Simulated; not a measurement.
# BaGaGeH: single-point calculation

System: BaGaGeH (P3m1, 4 atoms in the cell).
Method: DFT r2SCAN, scalar-relativistic, plane waves, PAW, no spin polarisation.

The structure derives from an entry of the Crystallography Open Database. It belongs to a series of runs on one base structure; here: strain -0.030 along x and y, -0.030 along z, atoms carried along. Figures and captions count atoms from 1; the log counts them from 0 in places.

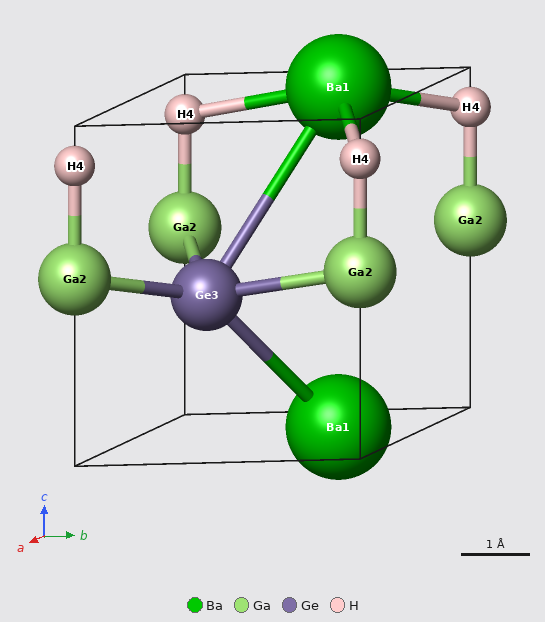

Figure 1. The structure (ball-and-stick view of the cell of the calculation, seen slightly off an axis; atoms are numbered from 1 in the order of the input). An atom can appear more than once, as a periodic image.

**Input**
```yaml
crystal:
  lattice:
    - [4.244524336, 0.0, 0.0]
    - [-2.122262168, 3.6758659019, 0.0]
    - [0.0, 0.0, 5.110639]
  atoms:
    - { symbol: Ba, position: [0.3333333333, 0.6666666667, 0.0] }
    - { symbol: Ga, position: [0.0, 0.0, 0.5506] }
    - { symbol: Ge, position: [0.6666666667, 0.3333333333, 0.4463] }
    - { symbol: H, position: [0.0, 0.0, 0.883] }
basis:
  ecutwfc: 500
kpoints:
  mp_grid: { grid: [12, 12, 6] }
hamiltonian:
  xc: r2scan
scf:
  occupations: { method: gaussian, width: 0.03 }
output:
  forces: true
  stress: true
  eigenvalues: true
  write_density: true
  write_potential: true
  elf: true
  volumetric_format: npy
```

Run on 1 thread of Arm Neoverse V1, 24 GiB of memory available, shared host.

Command:
```bash
dft run input.yaml --threads 1 --pin off --max-ram 2560MiB --backend cpu --events-out ev --progress --plain --runs-dir out
```

**Log**
```
Engine: dft, aarch64-unknown-linux-gnu
Pseudopotentials: kind: paw
Pseudopotential: Ba, paw, valence charge 10, recommended cutoff 500 eV (meta_gga), Ba.paw
Pseudopotential: Ga, paw, valence charge 13, recommended cutoff 500 eV (meta_gga), Ga.paw
Pseudopotential: Ge, paw, valence charge 14, recommended cutoff 500 eV (meta_gga), Ge.paw
Pseudopotential: H, paw, valence charge 1, recommended cutoff 500 eV (meta_gga), H.paw
Functional definition: r2SCAN
  parameter k0 = 0.174
  parameter k1 = 0.065
  parameter a1 = 4.9479
  exchange = r2scan_x(k0 = k0, k1 = k1, a1 = a1)
  correlation = r2scan_c
Crystal: 4 atoms, lattice volume = 79.738 Å³
Basis set: ecut = 500 eV, 2017 PW (Γ), exchange–correlation on 128×128×160 points (64 copies of the dense FFT grid, shifted against one another)
Bands: 23, of which v1, the nominal top of the filled ones, is band 19 counted from 1 (18 counted from 0)
Symmetry: 6 space group operations
Space group: P3m1 (ITA 156), of the structure as read, at distance tolerance 4.3e-5 Å
k-points: 100 of 864 (time reversal used)
Non-local potential: Ba, projectors of the file, l = 0: 3, l = 1: 2, l = 2: 2, l = 3: 2
Non-local potential: Ga, projectors of the file, l = 0: 2, l = 1: 2, l = 2: 3, l = 3: 1
Non-local potential: Ge, projectors of the file, l = 0: 2, l = 1: 2, l = 2: 3, l = 3: 1
Non-local potential: H, projectors of the file, l = 0: 2, l = 1: 1
PAW form: soft (Blöchl's): semilocal exchange-correlation on the pseudo side does not see the compensation charge
PAW frozen core: Ba, regenerated for the run's functional (the file was generated under x = pbe(κ = 0.804, μ = 0.2195149727645171), c = pbe(β = 0.06672455060314922))
PAW frozen core: Ga, regenerated for the run's functional (the file was generated under x = pbe(κ = 0.804, μ = 0.2195149727645171), c = pbe(β = 0.06672455060314922))
PAW frozen core: Ge, regenerated for the run's functional (the file was generated under x = pbe(κ = 0.804, μ = 0.2195149727645171), c = pbe(β = 0.06672455060314922))
PAW one-centre angular grid: Ba, 302 points (default); XC on 160 Gauss nodes
PAW one-centre angular grid: Ga, 590 points (default); XC on 160 Gauss nodes
PAW one-centre angular grid: Ge, 590 points (default); XC on 160 Gauss nodes
PAW one-centre angular grid: H, 302 points (default); XC on 160 Gauss nodes
Initial density: superposition of atomic densities (neutral atoms: chi_scale 0, normalization atom), corrected by the library's trained network
Initial wavefunctions: pseudopotential atomic-orbital guess
Functional: x = r2scan, c = r2scan; τ floored in thin density (d = 2e-4 eV/Å³)
SCF iter   1: F=—  HF=-14075.912711 eV  |F-HF|=—  |Δ(HF+E_count)|=         —  Δρ=7.12e-3  dr2=5.18e-2  dr2_τ=1.02e-2  ethr=1.77e-3  ⟨swp⟩=7.6  Hψ=12064  notcnv=0
preconditioner: auto → Resta (q_TF=auto, 2.411 Å⁻¹)  ε∞=3.0  [insulator: Δε(μ)=0.818 eV  Ē_g=17.849 eV  σ=0.030 eV  W_gap=1.00  n_scr=20 (ndim 8)  ℏωp=25.0 eV  f_vac=0.000  D(μ)=0.00/eV (n_scr^D=0)  ε∞_Penn≈3.0]
SCF iter   2: F=—  HF=-14075.983507 eV  |F-HF|=—  |Δ(HF+E_count)|=   7.08e-2  Δρ=2.61e-3  dr2=8.94e-3  dr2_τ=2.57e-4  ethr=1.36e-4  ⟨swp⟩=3.0  Hψ=5700  notcnv=0
SCF iter   3: F=—  HF=-14075.982110 eV  |F-HF|=—  |Δ(HF+E_count)|=   1.40e-3  Δρ=1.65e-3  dr2=2.54e-3  dr2_τ=8.04e-5  ethr=2.35e-5  ⟨swp⟩=2.2  Hψ=4027  notcnv=0
SCF iter   4: F=—  HF=-14075.982092 eV  |F-HF|=—  |Δ(HF+E_count)|=   1.72e-5  Δρ=3.92e-4  dr2=8.11e-5  dr2_τ=4.50e-6  ethr=6.69e-6  ⟨swp⟩=2.5  Hψ=3973  notcnv=0
SCF iter   5: F=—  HF=-14075.982120 eV  |F-HF|=—  |Δ(HF+E_count)|=   2.77e-5  Δρ=1.63e-4  dr2=2.00e-5  dr2_τ=4.80e-7  ethr=2.14e-7  ⟨swp⟩=2.0  Hψ=4100  notcnv=0
SCF iter   6: F=—  HF=-14075.982124 eV  |F-HF|=—  |Δ(HF+E_count)|=   3.89e-6  Δρ=4.42e-5  dr2=1.75e-6  dr2_τ=3.74e-8  ethr=5.25e-8  ⟨swp⟩=2.0  Hψ=4100  notcnv=0
SCF iter   7: F=-14075.982125 eV  HF=-14075.982125 eV  |F-HF|=2.17e-8  |Δ(HF+E_count)|=   1.00e-6  Δρ=8.67e-6  dr2=4.46e-8  dr2_τ=5.12e-9  ethr=2.63e-10  ⟨swp⟩=7.6  Hψ=18368  notcnv=0
SCF 1 converged in 7 iterations: F = -14075.982125 eV  dr2 = 4.46e-8
  greatest PAW one-centre occupation: 0.998 electrons in one spin orbital (limit 2), on the Ge atom at site 2 (counted from 0), in its partial waves of l = 2
SCF converged after 7 iterations
Free energy (F): -14075.982125 eV
Harris-Foulkes:  -14075.982125 eV  (|F-HF|=2.17e-8)
Internal energy: -14075.982125 eV  (E = F + TS)
E sigma→0 (E₀):  -14075.982125 eV
Fermi energy:    9.629240 eV
--- Per-component energies (eV) ---
  E_band       = -217.522735
  E_kinetic    = 412.743680
  E_local      = -5029.491918  (includes V_loc(G=0)·N_el)
  E_nonlocal   = 902.705116
  E_hartree    = 2278.380259
  E_xc         = -300.343566
  E_vxc        = -291.115304  (∫ρ·V_xc dr)
  E_paw        = -9288.513667  (= ΣΔE_a)
  E_vpaw       = -783.810032  (= ΣTr[D̂ρ^β])
  E_aug_tail   = -0.000461  (compensation charges beyond the density's cutoff)
  E_vtau       = 14.677329  (kinetic-family band-sum trace: ∫τ·v_τ [+ j·A + Jᵃ·Aᵃ] dr)
  E_ewald      = -3049.793148
  E_core_change = -1.668420  (= ΣΔE_core)
  E_smearing   = -0.000000  (= −TS)
  E_closure    = 0.000000  (closes the sum)
  Σ components = -14075.982125   (vs F -14075.982125, Δ=0.00e0)
--- Forces (eV/Å), atoms counted from 1 ---
  atom   1  Ba     0.00000000    -0.00000000     0.04148715
  atom   2  Ga     0.00000000     0.00000000    -0.14488228
  atom   3  Ge     0.00000000    -0.00000000     0.09239388
  atom   4  H      0.00000000    -0.00000000     0.01094383
  max |Σ_I F_I| component: 5.74e-5 eV/Å
--- Stress (GPa, compression-positive) ---
        4.043347       0.000000       0.000000
        0.000000       4.043347      -0.000000
        0.000000      -0.000000       3.329706
  P = ⅓ Tr σ = 3.8055 GPa (38.055 kbar)
--- Band table (eV; the first three rows and the last of 100) ---
  k-point 0: bands = ["-18.9716", "-14.8840", "-14.8840", "-14.8153", "-14.8153", "-14.8020", "-5.9300", "-5.8469", "-5.8469", "-5.7981", "-5.7981", "-4.0431", "-3.5600", "-3.5600", "-1.2653", "4.4744", "8.1654", "8.7525", "8.7525", "10.2366", "13.0875", "13.0875", "13.9382"]
  k-point 1: bands = ["-18.9703", "-14.8840", "-14.8840", "-14.8153", "-14.8153", "-14.8019", "-5.9287", "-5.8465", "-5.8465", "-5.7988", "-5.7988", "-4.1747", "-3.5573", "-3.5573", "-1.0001", "4.1919", "8.3639", "8.8468", "8.8468", "10.3050", "12.3921", "12.3921", "13.2396"]
  k-point 2: bands = ["-18.9677", "-14.8840", "-14.8840", "-14.8154", "-14.8154", "-14.8018", "-5.9260", "-5.8458", "-5.8458", "-5.8001", "-5.8001", "-4.3956", "-3.5518", "-3.5518", "-0.4622", "3.6131", "8.8304", "9.0723", "9.0723", "10.3230", "11.6561", "11.6561", "12.5325"]
  k-point 99: bands = ["-18.8910", "-14.8829", "-14.8828", "-14.8168", "-14.8147", "-14.7988", "-5.9065", "-5.8695", "-5.8286", "-5.8163", "-5.7946", "-4.2198", "-4.0049", "-3.9400", "1.1116", "1.9282", "5.7401", "6.6690", "8.6534", "13.2752", "13.6116", "13.9134", "14.5402"]
```

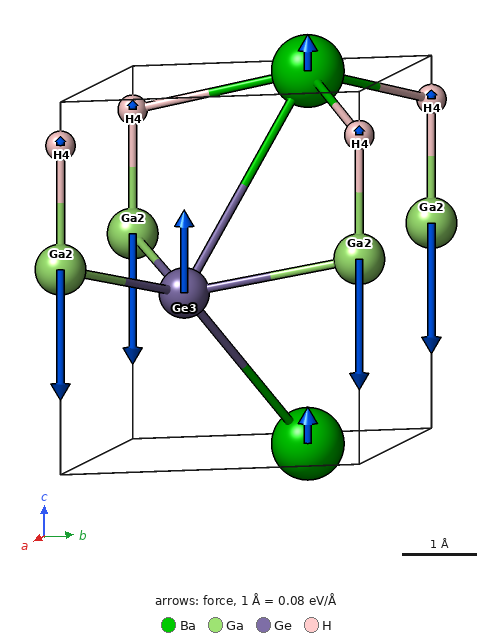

Figure 2. Forces on the atoms as blue arrows (ball-and-stick view of the cell of the calculation, seen slightly off an axis; atoms are numbered from 1 in the order of the input). The largest act on Ga2 (0.14 eV/Å); Ge3 (0.09 eV/Å). The geometry is not a stationary point of this energy.

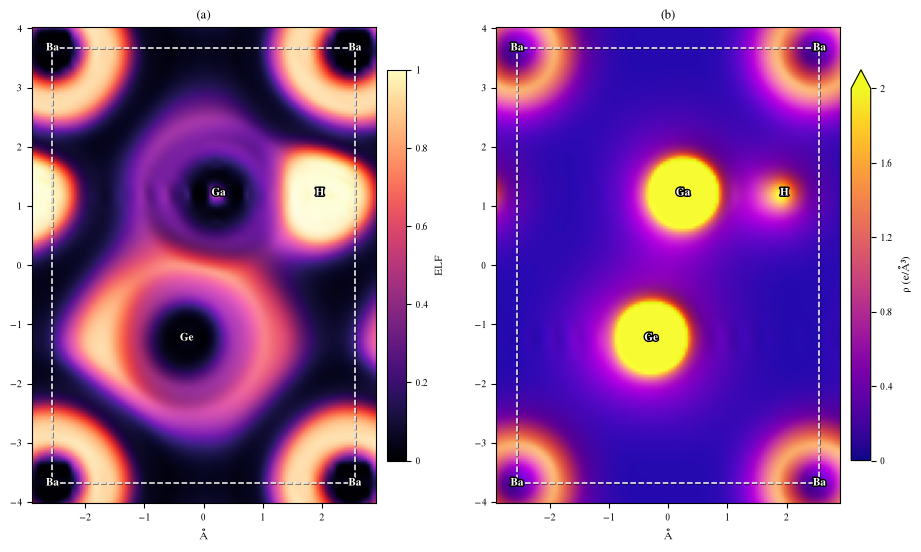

Figure 3. (a) electron localisation function; (b) valence pseudo-density on the (110) plane of the conventional cell. The section cuts through Ba, Ga, Ge and H sites. Ga–H (1.70 Å): ρ at the midpoint is about 0.68 e/Å³, with its minimum of 0.59 e/Å³ about 1.1 Å from Ga; the ELF climbs to about 1 towards the hydrogen, as it does in any bond to H. Ga–Ge (2.51 Å): the density is about 0.42 e/Å³ at the midpoint; the ELF is about 0.70 at the midpoint. Ba–H (2.52 Å): the density is about 0.32 e/Å³ at the midpoint, with its minimum of 0.18 e/Å³ about 1.5 Å from Ba; the ELF climbs to about 1 towards the hydrogen. Ba–Ge (3.35 Å): ρ is about 0.13 e/Å³ halfway; the ELF peaks at about 0.60 in the valence shell of Ge, 1.2 Å from its nucleus, and drops to about 0.10 between the two atoms, as expected for ionic bonding with no shared pair. Ba–Ge (3.74 Å): the density is about 0.08 e/Å³ at the midpoint; the ELF peaks at about 0.55 in the valence shell of Ge, 1.3 Å from its nucleus, and drops to about 0.05 between the two atoms, which marks ionic bonding with no shared pair. Away from the nuclei the density in this plane falls to 0.03 e/Å³ at its lowest. The strong features right at Ba lie inside the PAW spheres (semicore, d or f shells) and say nothing about bonding. In a PAW calculation such maps are meaningful between the atoms, not at the nuclei.

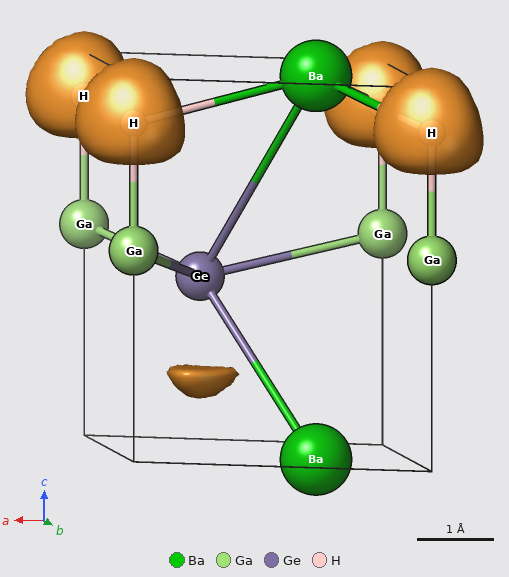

Figure 4. Isosurface of the ELF at 0.8 (orange), seen at an oblique angle. Core shells and regions of very low density are left out. Sticks mark near contacts. The outline is the cell set on symmetry axes. Along the contacts the grid gives the following. Ga–H (1.70 Å): the ELF climbs to about 1 towards the hydrogen. Ga–Ge (2.51 Å): the ELF is about 0.70 at the midpoint.

**Results in brief**

| quantity | value |
| --- | --- |
| outcome | converged |
| space group (tolerance 0.01 Å) | P3m1 (156) |
| electrons treated | 38 |
| free energy | −14075.9821 eV |
| Fermi energy | 9.629 eV |
| gap on the k-point mesh | 0.83 eV |
| pressure | 3.81 GPa |
| largest force (length of the vector) | 0.145 eV/Å |
| wall time | 60 s |
| peak memory | 0.6 GiB |
